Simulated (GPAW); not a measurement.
# Angle-resolved view of the (001) face of hcp Zn (6-atom slab)

Wanted: the bands by layer, the work function or ionisation potential, and valence spectra of the (001) face of hcp Zn (6-atom slab).

Method: DFT, PBEsol, PAW datasets of GPAW, plane waves, scalar-relativistic, in GPAW 26.7.0.

The database entry behind the starting cell differs from later determinations by our own check (about 0.3 % long), so it need not match the best structure at ambient conditions.

## Step 1: Starting point

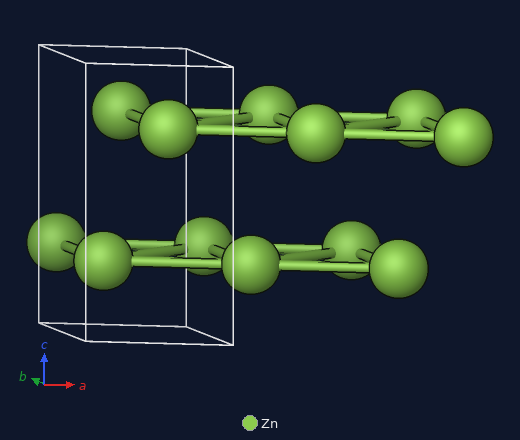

The cell as given, slightly off an axis (zinc green). 3×2×1 cells are drawn.

Coordinates:

```xyz
2
Lattice="2.6700 0.0000 0.0000 -1.3350 2.3123 0.0000 0.0000 0.0000 4.9660" Properties=species:S:1:pos:R:3 pbc="T T T"
Zn    1.3350    0.7708    3.7245
Zn    0.0000    1.5415    1.2415
```

## Step 2: The crystal that the slab is cut from

The crystal itself, as given and without relaxation, is the reference for what the surface changes.

Input file run.py:

```python
import json
import numpy as np
from ase import Atoms
from ase.parallel import paropen
from gpaw import GPAW, PW, FermiDirac, Mixer, MixerDif, setup_paths

setup_paths.insert(0, '.')
atoms = Atoms(['Zn', 'Zn'],
              cell=[[2.67, 0.0, 0.0], [-1.335, 2.312288, 0.0], [0.0, 0.0, 4.966]],
              scaled_positions=[[0.666667, 0.333333, 0.75], [0.333333, 0.666667, 0.25]],
              pbc=(True, True, True))
params = dict(mode=PW(420),
              xc='PBEsol',
              kpts={'size': (12, 12, 6), 'gamma': True},
              occupations=FermiDirac(0.05),
              nbands=-4,
              maxiter=200,
              txt='gs.txt')
atoms.calc = calc = GPAW(**params)
atoms.get_potential_energy()
ef = calc.get_fermi_level()
nk, ns = len(calc.get_ibz_k_points()), calc.get_number_of_spins()
out = dict(free=atoms.get_potential_energy(force_consistent=True), ef=ef, nel=calc.get_number_of_electrons(), cell=atoms.cell[:], frac=atoms.get_scaled_positions(wrap=False),
           eig=[[calc.get_eigenvalues(k, s) for k in range(nk)] for s in range(ns)], forces=atoms.get_forces(apply_constraint=False))
with paropen('out.json', 'w') as f:
    json.dump(out, f, default=lambda a: a.tolist())
```

On the command line:

```sh
gpaw-setup -f PBEsol Zn > setup.log
OMP_NUM_THREADS=1 mpirun -n 4 gpaw python run.py > run.log
```

Numbers of over 12 decimals in the logs are rounded to 6 here.

Log:

```text
__  _  _
 | _ |_)|_||  |
 |__||  | ||/\| - 26.7.0

units:  Angstrom and eV
cores:  4
OpenMP: True

Versions:

Paths:

Git-hashes:

OMP_NUM_THREADS: 1

Environment variables:
  GPAW_CPUPY:          False
  GPAW_DEBUG:          False
  GPAW_MPI_BACKEND:    cgpaw
  GPAW_MPI_OPTIONS:    None
  GPAW_NO_C_EXTENSION: False
  GPAW_NO_GPU_MPI:     False
  GPAW_TRACE:          False
  GPAW_USE_GPUS:       False

Input parameters:
  mode=PW(ecut=420.0),
  kpts=MonkhorstPack(size=(12, 12, 6), gamma=True),
  maxiter=200,
  nbands=-4,
  occupations=Occupations(name='fermi-dirac', width=0.05, fixmagmom=False),
  xc=XC(name='PBEsol')

Diagonalizing LCAO Hamiltonian
Converting LCAO to pw mode

          Zn

        Zn

Atoms  # Å, Bohr magnetons
|   | symbol |         x |        y |        z |    initial magnetic moments |
|---|--------|-----------|----------|----------|-----------------------------|
| 0 |     Zn |  1.335001 | 0.770762 | 3.724500 | ( 0.0000,  0.0000,  0.0000) |
| 1 |     Zn | -0.000001 | 1.541526 | 1.241500 | ( 0.0000,  0.0000,  0.0000) |

Unit cell  # Å
| periodic |         x |        y |        z |  lengths |     angles |
|----------|-----------|----------|----------|----------|------------|
|      yes |  2.670000 | 0.000000 | 0.000000 | 2.670000 |  90.000000 |
|      yes | -1.335000 | 2.312288 | 0.000000 | 2.670000 |  90.000000 |
|      yes |  0.000000 | 0.000000 | 4.966000 | 4.966000 | 119.999998 |

Number of symmetries: 2
Symmetry operations  # r_c * U_cc + t_c -> r_c
|   | kind |            matrix            |
|---|------|------------------------------|
| 0 |  E   |  1, 0, 0,  0, 1, 0,  0, 0, 1 |
| 1 |  i   | -1, 0, 0,  0,-1, 0,  0, 0,-1 |

BZ-sampling:
  Number of BZ points: 864
  Number of IBZ points: 436

  Monkhorst-Pack size: [12, 12, 6]
  Monkhorst-Pack shift: [0.041667, 0.041667, 0.083333]

K-points  # in reciprocal-cell coordinates
|     |                                coordinates |     weight |
|-----|--------------------------------------------|------------|
|   0 | ( -0.00000000,  -0.00000000,   0.00000000) | 0.00115741 |
|   1 | ( -0.00000000,  -0.00000000,   0.16666667) | 0.00231481 |
|   2 | ( -0.00000000,  -0.00000000,   0.33333333) | 0.00231481 |
|   3 | ( -0.00000000,  -0.00000000,   0.50000000) | 0.00115741 |
|   4 | ( -0.00000000,   0.08333333,  -0.33333333) | 0.00231481 |
|   5 | ( -0.00000000,   0.08333333,  -0.16666667) | 0.00231481 |
|   6 | ( -0.00000000,   0.08333333,   0.00000000) | 0.00231481 |
|   7 | ( -0.00000000,   0.08333333,   0.16666667) | 0.00231481 |
|   8 | ( -0.00000000,   0.08333333,   0.33333333) | 0.00231481 |
|   9 | ( -0.00000000,   0.08333333,   0.50000000) | 0.00231481 |
| ... |                                            |            |
| 435 | (  0.50000000,   0.50000000,   0.50000000) | 0.00115741 |

Plane wave coefficients: 623
Cutoff: 420.0 eV

Spin-components: 1 (collinear spins)
Bands:           16
Projectors:      12
Spin-degeneracy: 2
Datatype:        complex128

  Storage: CPU
  Wave functions: 69_536_768 bytes (17_384_192 per core)
  Projectors: 73_882_816 bytes (18_470_704 per core)

Parallelization:
  kpt:    4
  domain: 1
  band:   1

Density:
  Valence electrons: 24.0
  Components: 1
  Grid points: [14 14 24]
  Charge: 0.0  # |e|

Potential:
  Grid points: [14 14 24]

species:
  Zn:
    name:    Zinc
    Z:       30.0
    valence: 12
    core:    18
    charge:  0.0  # [|e|]
    compensation charges:
      type: gauss
      rc: 0.37  # [Å]
      lmax: 2
    cutoffs:
      filter: 2.14  # [Å]
      core: 2.28  # [Å]
    projectors
    | kind |    occ | energy [eV] | rcut [Å] |
    |------|--------|-------------|----------|
    |   4s |  2.000 |      -5.996 |    1.286 |
    |   4p |  0.000 |      -1.076 |    1.270 |
    |   3d | 10.000 |     -10.170 |    1.180 |
    |    s |        |      21.215 |    1.286 |
    |    p |        |      26.135 |    1.270 |
    |    d |        |      17.041 |    1.180 |

    Using partial waves for Zn as LCAO basis

Reference energy: -97645.491220  # eV

eigensolver:
  PPCG
  Converge bands: occupied
  niter=2

density mixing:
  MSR1-Mixer
  Pratt-step length: 0.05
  Maximum mixing coefficient: 0.75
  Old densities: 10
  SVD Regularization: 0.005
  Good broyden scale: 1.0
  Trust region scale: 1.0
  Backstep threshold: 4.0
  History deletion threshold: 6.0
  Fourier metric: weight=20.0, sigma=0.015

occupation numbers:
  Fermi-Dirac:
    width: 0.0500  # eV

poisson solver:
  ecut: 3360.0  # eV

xc functional:
  name: PBEsol with 2 nearest neighbor stencil

Initialization done in: 2.095 s

convergence criteria:
- Maximum [total energy] change in last 3 cyles: 0.0005 eV / valence electron
- Maximum integral of absolute [dens]ity change: 0.0001 electrons / valence electron
- Maximum integral of absolute [eigenst]ate change: 4e-08 eV^2 / valence electron
maximum number of iterations: 200

SCF iterations
|iter     |     time |      energy | eigst |  dens |
|---------|----------|-------------|-------|-------|
|iter:   1|       0s |   -3.405418 | +0.14 |       |
|iter:   2|       2s |   -3.350114 | -2.24 | -1.39 |
|iter:   3|       4s |   -3.214217 | -1.48 | -1.43 |
|iter:   4|       6s |   -3.216469 | -3.25 | -1.89 |
|iter:   5|       8s |   -3.216999c| -3.16 | -2.25 |
|iter:   6|       9s |   -3.217056c| -4.92 | -3.63 |
|iter:   7|      11s |   -3.217067c| -5.96 | -3.82 |
|iter:   8|      13s |   -3.217067c| -7.48c| -4.51c|

Converged in 8 steps
SCF loop duration: 15.809 s (1.976 s/step)
Energy contributions relative to reference atoms: (reference = -97645.491220)

Energy contributions:
  Kinetic:          -5.947206
  Coulomb:           8.691074
  Zero:             -0.046928
  External:          0.000000
  Xc:               -5.911786
  Entropy:          -0.004439
  Spinorbit:         0.000000
  ----------------------------
  Free energy:      -3.219286
  Extrapolated:     -3.217067

dipole moment: (-0.000000, -0.000000, -0.000000)  # |e|*Ang

Fermi level: 6.502
Eigenvalues  # (at kpt = [-0.000, -0.000, 0.000])
| band index |      eig [eV] | occ [0-2] |
|------------|---------------|-----------|
|          0 |        -3.936 |     2.000 |
|        ... |               |           |
|          5 |        -1.144 |     2.000 |
|          6 |        -1.144 |     2.000 |
|          7 |        -0.817 |     2.000 |
|          8 |        -0.817 |     2.000 |
|          9 |        -0.614 |     2.000 |
|         10 |        -0.614 |     2.000 |
|         11 |         2.788 |     2.000 |
|         12 |         3.357 |     2.000 |
|         13 |        19.824 |     0.000 |
|         14 |        23.354 |     0.000 |
|         15 |        23.682 |     0.000 |

No gap
No difference between direct/indirect transitions

Forces  # eV/Ang
|        x |        y |        z |
|----------|----------|----------|
|  0.00000 | -0.00000 | -0.00000 |  # Zn   0
| -0.00000 |  0.00000 |  0.00000 |  # Zn   1

Force computation time: 0.120  # s
```

Run time: 20 s. Hardware: 4 MPI ranks of Arm Neoverse V1, shared host; 79 s of CPU time.

Numbers from this step:

- free energy: -3.219 eV
- Fermi energy: 6.502 eV

[end of part 1 of 4]

[Logs are printed without paths, hosts, clocks, repeated set-up lines and the standing remarks that a program may print on its own settings, such as how far it seeks lower states.]

[Hosts, paths, dates, database ids (printed as entryN), source tags and the programs' standing remarks are cut or masked in the printed files.]

[Maps of the electrostatic potential energy from the unnamed code leave out the sawtooth potential of an applied field or a dipole correction, so their vacuum need not be flat; work functions include it.]
